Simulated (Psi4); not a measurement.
# B3LYP/6-31G(d) (spherical functions) run of C2H4O (acetaldehyde)

Aim: the vertical electron affinity of C2H4O (acetaldehyde) at B3LYP/6-31G* (spherical functions), from 2 runs. 

The calculation is run with Psi4 1.11.

**What was measured.**

From NIST CCCBDB, for the gas: dipole moment 2.69 D.

How close the calculation comes is told below.

### Step 1. The system as given

C2H4O has 7 atoms, charge 0, and is taken as a singlet. As SMILES, `CC=O`. The coordinates come from a PBE0-D4/def2-TZVP relaxation.

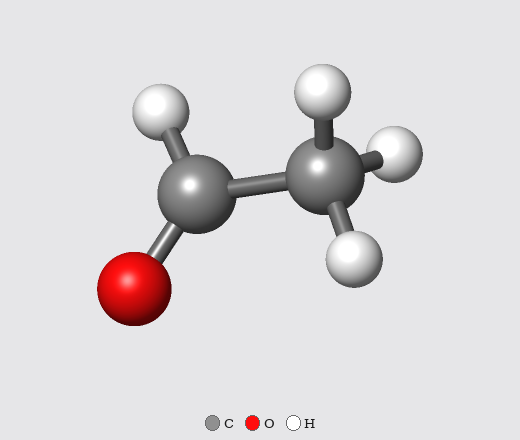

Viewed from a chosen angle; carbon grey, oxygen red, hydrogen white.

### Step 2. The energy at B3LYP/6-31G(d) (spherical functions)

Input file input.in:

```
memory 2200 MB

molecule {
  0 1
  C
  C 1 1.494248
  O 2 1.199862 1 124.75083
  H 1 1.094641 2 109.40858 3 121.81786
  H 1 1.089023 4 110.221 2 122.25483
  H 1 1.094632 5 110.22213 4 -117.31307
  H 2 1.112725 3 120.2211 1 -179.99904
  symmetry c1
  no_reorient
  no_com
}

set {
  basis                6-31G*
  puream               true
  e_convergence        1e-09
  d_convergence        1e-08
  scf_type             pk
  dft_radial_points    99
  dft_spherical_points 590
}

e_tot, wfn = energy("b3lyp", return_wfn=True)
oeprop(wfn, "QUADRUPOLE", "MULLIKEN_CHARGES", "WIBERG_LOWDIN_INDICES")
print_variables()
```

Command:

```bash
$ psi4 -n 1 input.in input.out
```

input.out:

```text
[...]
  Running in c1 symmetry.
[...]
  Nuclear repulsion =   69.998185879782767
[...]
  Multiplicity = 1
[...]
  Nalpha       = 12
  Nbeta        = 12
[...]
    Number of basis functions: 50
[...]
   @RKS iter   1:  -153.61703082334498   -3.02830e-01   1.33144e-02 DIIS/ADIIS
[...]
   @RKS iter  11:  -153.82682856029962   -8.24230e-13   3.79798e-09 DIIS
[...]
    Orbital Energies [Eh]
    ---------------------
    Doubly Occupied:
       1A    -19.144988     2A    -10.273280     3A    -10.187771
       4A     -1.051256     5A     -0.756622     6A     -0.580185
       7A     -0.479031     8A     -0.447289     9A     -0.435083
      10A     -0.399420    11A     -0.365533    12A     -0.253937
[...]
  @RKS Final Energy:  -153.82682856029962
   => Energetics <=
    Nuclear Repulsion Energy =             69.9981858797827670
    One-Electron Energy =                -346.7327033204940108
    Two-Electron Energy =                 139.8379875433610380
    DFT Exchange-Correlation Energy =     -16.9302986629494505
    Empirical Dispersion Energy =           0.0000000000000000
    VV10 Nonlocal Energy =                  0.0000000000000000
    Total Energy =                       -153.8268285602996173
[...]
 Multipole Moments:
 ------------------------------------------------------------------------------------
     Multipole            Electronic (a.u.)      Nuclear  (a.u.)        Total (a.u.)
 ------------------------------------------------------------------------------------
 L = 1.  Multiply by 2.5417464519 to convert [e a0] to [Debye]
 Dipole X            :         -0.0000112            0.0000083           -0.0000030
 Dipole Y            :         -1.5399972            2.2596124            0.7196152
 Dipole Z            :          3.0369756           -3.7676979           -0.7307223
 Magnitude           :                                                    1.0255735
 L = 2.  Multiply by 1.3450342976 to convert [e a0^2] to [Debye ang]
 Quadrupole XX       :        -18.5447235            5.4965558          -13.0481677
 Quadrupole XY       :         -0.0000706            0.0000715            0.0000009
[...]
  Mulliken Charges: (a.u.)
   Center  Symbol    Alpha    Beta     Spin     Total
       1     C     3.25942  3.25942  0.00000 -0.51884
       2     C     2.87827  2.87827  0.00000  0.24346
       3     O     4.17394  4.17394  0.00000 -0.34788
       4     H     0.41339  0.41339  0.00000  0.17323
       5     H     0.40902  0.40902  0.00000  0.18195
       6     H     0.41339  0.41339  0.00000  0.17323
       7     H     0.45257  0.45257  0.00000  0.09485
   Total alpha = 12.00000, Total beta = 12.00000, Total charge = -0.00000
  Wiberg Bond Indices using Orthogonal Lowdin Orbitals:
[...]
```

Wall time 7.8 s (1 thread of Intel Xeon 6975P-C (Granite Rapids), shared host); peak memory 0.77 GiB.

### Step 3. The doublet anion: energy and forces at UB3LYP/6-31G(d) (spherical functions)

Input file c2h4o.inp:

```
memory 2200 MB

molecule {
  -1 2
  C
  C 1 1.494248
  O 2 1.199862 1 124.75083
  H 1 1.094641 2 109.40858 3 121.81786
  H 1 1.089023 4 110.221 2 122.25483
  H 1 1.094632 5 110.22213 4 -117.31307
  H 2 1.112725 3 120.2211 1 -179.99904
  symmetry c1
}

set basis 6-31G*
set reference uks
set puream true
set e_convergence 1e-09
set d_convergence 1e-08
set scf_type pk
set dft_radial_points 99
set dft_spherical_points 590
set maxiter 100

energy_value, wavefunction = gradient('b3lyp', return_wfn=True)
```

Command:

```bash
$ psi4 -n 1 c2h4o.inp c2h4o.out
```

c2h4o.out, cut to the lines that bear on the results:

```text
[...]
  Running in c1 symmetry.
[...]
  Nuclear repulsion =   69.998185879782767
[...]
  Multiplicity = 2
[...]
  Nalpha       = 13
  Nbeta        = 12
[...]
    Number of basis functions: 50
[...]
   @UKS iter   1:  -153.33661996547244   -2.24190e-02   1.75909e-02 ADIIS/DIIS
[...]
   @UKS iter  13:  -153.73576786742572   -2.52953e-12   7.33359e-09 DIIS
[...]
   @S^2 Observed:                7.530707799E-01
[...]
  @UKS Final Energy:  -153.73576786742572
   => Energetics <=
    Nuclear Repulsion Energy =             69.9981858797827670
    One-Electron Energy =                -353.7891186271757533
    Two-Electron Energy =                 147.2818141587733010
    DFT Exchange-Correlation Energy =     -17.2266492788060752
    Empirical Dispersion Energy =           0.0000000000000000
    VV10 Nonlocal Energy =                  0.0000000000000000
    Total Energy =                       -153.7357678674257215
[...]
 Multipole Moments:
 ------------------------------------------------------------------------------------
     Multipole            Electronic (a.u.)      Nuclear  (a.u.)        Total (a.u.)
 ------------------------------------------------------------------------------------
 L = 1.  Multiply by 2.5417464519 to convert [e a0] to [Debye]
 Dipole X            :          0.0000091            0.0000083            0.0000174
 Dipole Y            :         -2.0445972            2.2596124            0.2150152
 Dipole Z            :          2.9974389           -3.7676979           -0.7702590
 Magnitude           :                                                    0.7997065
[...]
  -Total Gradient:
     Atom            X                  Y                   Z
    ------   -----------------  -----------------  -----------------
       1        0.000002965851    -0.011953183553    -0.017228962267
       2       -0.000001699160    -0.102156826539     0.065714629251
       3        0.000001269078     0.133947839359    -0.091940063862
       4        0.010114327487    -0.005293191479     0.019490967782
       5       -0.000001027243     0.005480988948     0.002214192176
       6       -0.010115585615    -0.005295660918     0.019492210182
       7       -0.000000250357    -0.014726309851     0.002258720687
[...]
```

Run time: 14 s. Hardware: 1 thread of Intel Xeon 6975P-C (Granite Rapids), shared host; peak memory 0.77 GiB.

### Step 4. What came out

Level: B3LYP/6-31G* (spherical functions).

```
                                         quantity          value
                      singlet C2H4O: total energy  -153.82683 Eh
                     singlet C2H4O: dipole moment         2.61 D
                       singlet C2H4O: HOMO energy       -6.91 eV
                       singlet C2H4O: LUMO energy       -0.48 eV
                     singlet C2H4O: HOMO–LUMO gap        6.43 eV
                      doublet anion: total energy  -153.73577 Eh
doublet anion: HOMO energy (highest over α and β)        5.44 eV
 doublet anion: LUMO energy (lowest over α and β)        8.57 eV
                              doublet anion: ⟨S²⟩          0.753
          doublet anion: largest force on an atom     8.354 eV/Å
vertical electron affinity (to the doublet anion)      -2.478 eV
```

In words: The anion lies 2.48 eV (239 kJ/mol) above the neutral: the electron isn't bound at this level, and such a value depends on the basis. Without diffuse functions anions come out too high. Mulliken charges (singlet C2H4O) run from -0.52 on C1 to +0.24 on C2; they depend strongly on the basis. At B3LYP/6-31G*: Experiment gives 2.69 D for the dipole moment (NIST CCCBDB), so the computed value is 0.08 D (3 %) too low. The HOMO (doublet anion) lies at positive energy, 5.44 eV; only total energies tell whether the electron is bound.
